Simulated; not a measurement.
# Single-point calculation of Al$_{2}$Cu (part 1 of 2)

Al$_{2}$Cu (slab, 12 atoms in the cell), computed with DFT r2SCAN, scalar-relativistic, plane waves, PAW, no spin polarisation.

The structure derives from a Materials Project entry. It belongs to a series of runs on one base structure; here: (0 0 1) slab cut from the bulk. Figures and captions count atoms from 1; the log counts them from 0 in places.

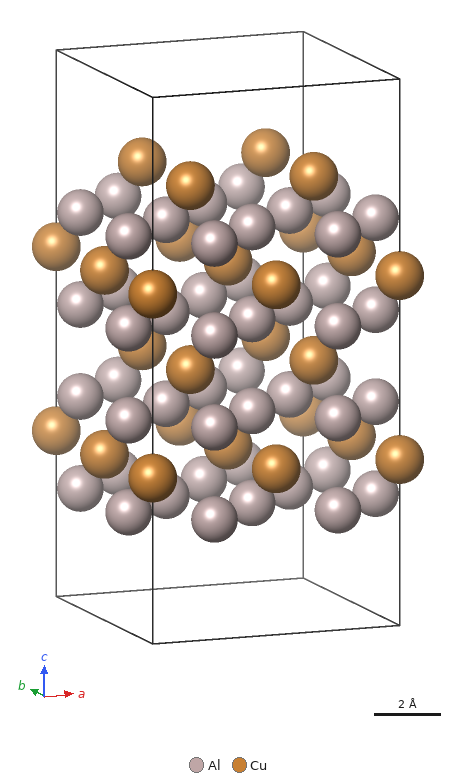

The structure (spheres-only view of the 2 × 2 repeat of the cell, with the vacuum cut short, seen slightly off an axis). An atom can appear more than once, as a periodic image.

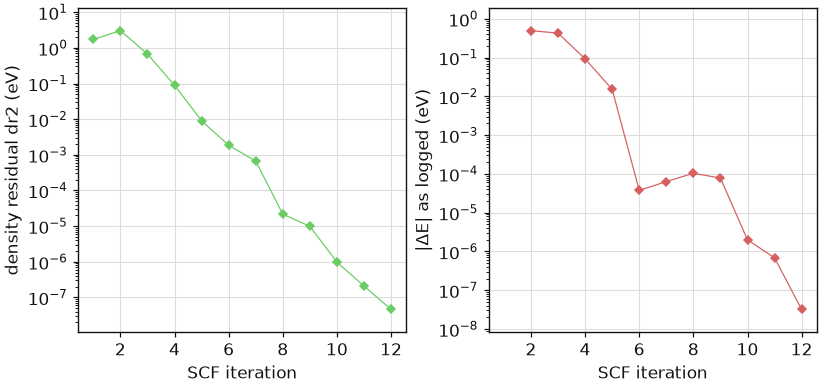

Convergence of the self-consistent field: density residual dr2 and size of the energy change against the SCF iteration. The residual falls almost steadily, with no more than small rises.

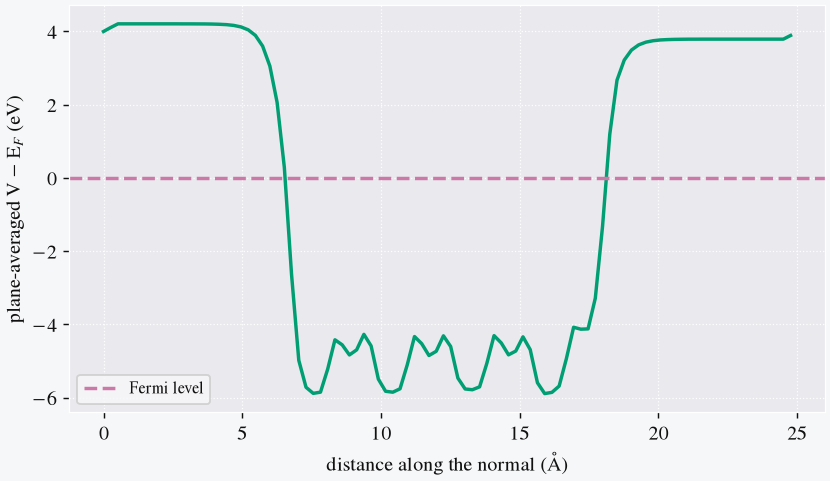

Plane average of the electrostatic potential energy of an electron across the cell, from the Fermi level. The vacuum level lies 3.79 eV above the Fermi level on the upper side and 4.20 eV on the lower.

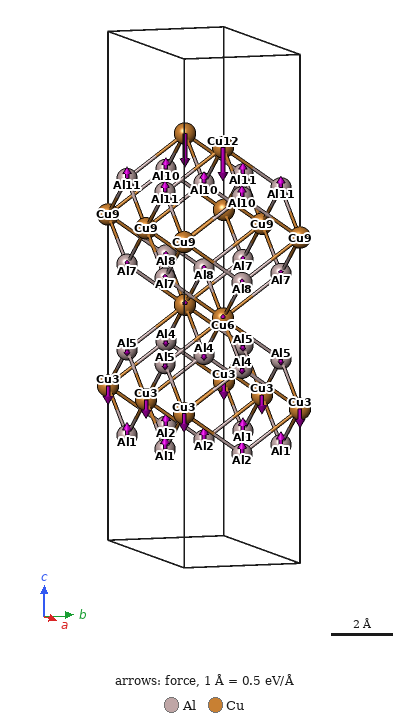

Forces on the atoms as pink arrows (ball-and-stick view of the 2 × 1 repeat of the cell, with the vacuum cut short, seen slightly off an axis; atoms are numbered from 1 in the order of the input); the smallest are left out. The largest act on Cu12 (0.58 eV/Å); Cu3 (0.33 eV/Å); Al1, Al2 (0.23 eV/Å); Al10, Al11 (0.20 eV/Å). The geometry is not a stationary point of this energy.

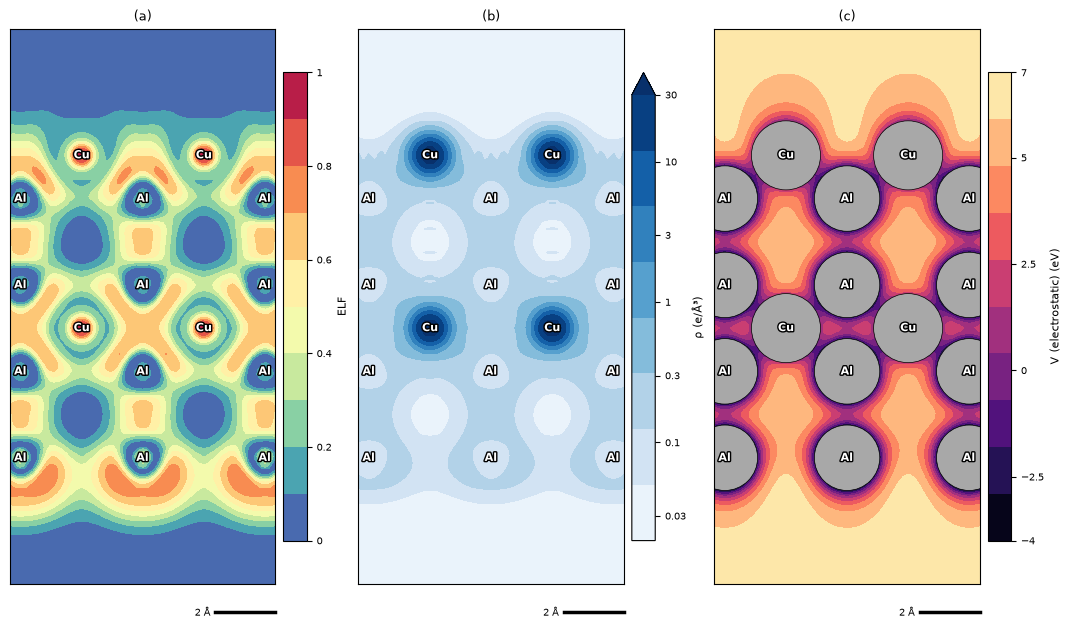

(a) electron localisation function; (b) valence pseudo-density; (c) electrostatic potential energy of an electron on the (100) plane of the calculation cell, a cut from vacuum to vacuum. Grey discs, where drawn, cover atomic cores. The section cuts through Al and Cu sites. Al–Cu (2.48 Å): the density is about 0.32 e/Å³ at the midpoint; the ELF peaks at about 0.70 between the atoms. The density dies away to nearly zero in the vacuum. The strong features right at Cu lie inside the PAW spheres (semicore, d or f shells) and say nothing about bonding. Core electrons are frozen (PAW), so the fields are smoothed inside the atomic spheres.

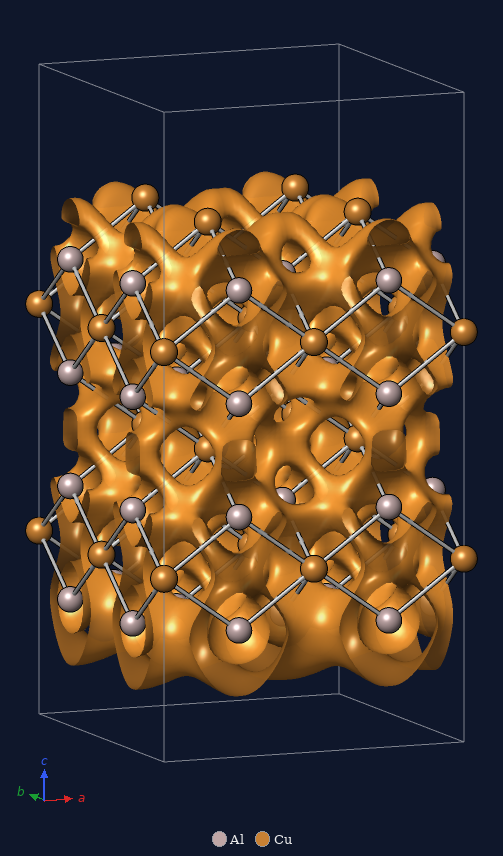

Isosurface of the ELF at 0.55 (orange), seen slightly off an axis. Only the valence region is drawn (cores and ρ < 0.01 e/Å³ removed). Sticks mark near contacts. The ELF exceeds this value in sheets that run through the cell in two directions, counted in one cell of 12 atoms.  Values along the shortest contacts: Al–Cu (2.48 Å): the ELF peaks at about 0.70 between the atoms.

The input and output of the run follow.

Input:
```yaml
crystal:
  lattice:
    - [4.0547150356, 0.0, 0.0]
    - [0.0, 4.0547150356, 0.0]
    - [0.0, 0.0, 25.0344563009]
  atoms:
    - { symbol: Al, position: [0.5, 0.0, 0.2995870935] }
    - { symbol: Al, position: [0.0, 0.5, 0.2995870935] }
    - { symbol: Cu, position: [0.0, 0.0, 0.3568479239] }
    - { symbol: Al, position: [0.0, 0.5, 0.4141087543] }
    - { symbol: Al, position: [0.5, 0.0, 0.4141087543] }
    - { symbol: Cu, position: [0.5, 0.5, 0.4713695848] }
    - { symbol: Al, position: [0.5, 0.0, 0.5286304152] }
    - { symbol: Al, position: [0.0, 0.5, 0.5286304152] }
    - { symbol: Cu, position: [0.0, 0.0, 0.5858912457] }
    - { symbol: Al, position: [0.0, 0.5, 0.6431520761] }
    - { symbol: Al, position: [0.5, 0.0, 0.6431520761] }
    - { symbol: Cu, position: [0.5, 0.5, 0.7004129065] }
basis:
  ecutwfc: 500
kpoints:
  mp_grid: { grid: [9, 9, 1] }
hamiltonian:
  xc: r2scan
scf:
  occupations: { method: gaussian, width: 0.1 }
output:
  forces: true
  stress: true
  eigenvalues: true
  write_density: true
  write_potential: true
  elf: true
  volumetric_format: npy
efield:
  axis: 3
  dipole_correction: true
  ramp_width: 0.04
```

Launch command:
```bash
dft run input.yaml --threads 2 --pin off --max-ram 5120MiB --backend cpu --events-out ev --progress --plain --runs-dir out
```

What the program printed:
```
Engine: dft, aarch64-unknown-linux-gnu
Pseudopotentials: kind: paw
Pseudopotential: Al, paw, valence charge 3, recommended cutoff 500 eV (meta_gga), Al.paw
Pseudopotential: Cu, paw, valence charge 19, recommended cutoff 500 eV (meta_gga), Cu.paw
Functional definition: r2SCAN
  parameter k0 = 0.174
  parameter k1 = 0.065
  parameter a1 = 4.9479
  exchange = r2scan_x(k0 = k0, k1 = k1, a1 = a1)
  correlation = r2scan_c
Crystal: 12 atoms, lattice volume = 411.584 Å³
Basis set: ecut = 500 eV, 10547 PW (Γ), exchange–correlation on 120×120×768 points (64 copies of the dense FFT grid, shifted against one another)
Bands: 62, of which v1, the nominal top of the filled ones, is band 50 counted from 1 (49 counted from 0)
Symmetry: 8 space group operations
Space group: P4mm (ITA 99), of the structure as read, at distance tolerance 7.4e-5 Å
k-points: 15 of 81
Non-local potential: Al, projectors of the file, l = 0: 2, l = 1: 2, l = 2: 1
Non-local potential: Cu, projectors of the file, l = 0: 3, l = 1: 2, l = 2: 3, l = 3: 1
PAW form: soft (Blöchl's): semilocal exchange-correlation on the pseudo side does not see the compensation charge
PAW frozen core: Al, regenerated for the run's functional (the file was generated under x = pbe(κ = 0.804, μ = 0.2195149727645171), c = pbe(β = 0.06672455060314922))
PAW frozen core: Cu, regenerated for the run's functional (the file was generated under x = pbe(κ = 0.804, μ = 0.2195149727645171), c = pbe(β = 0.06672455060314922))
PAW one-centre angular grid: Al, 302 points (default); XC on 160 Gauss nodes
PAW one-centre angular grid: Cu, 590 points (default); XC on 160 Gauss nodes
Initial density: superposition of atomic densities (neutral atoms: chi_scale 0, normalization atom), corrected by the library's trained network
Initial wavefunctions: pseudopotential atomic-orbital guess
Functional: x = r2scan, c = r2scan; τ floored in thin density (d = 2e-4 eV/Å³)
```

Time and hardware: the r2SCAN single point behind this (12 atoms in its input) took 70 s of wall time on 2 threads of Arm Neoverse V1, with a peak memory of 1.3 GiB. The host was shared, and the program was a development build.
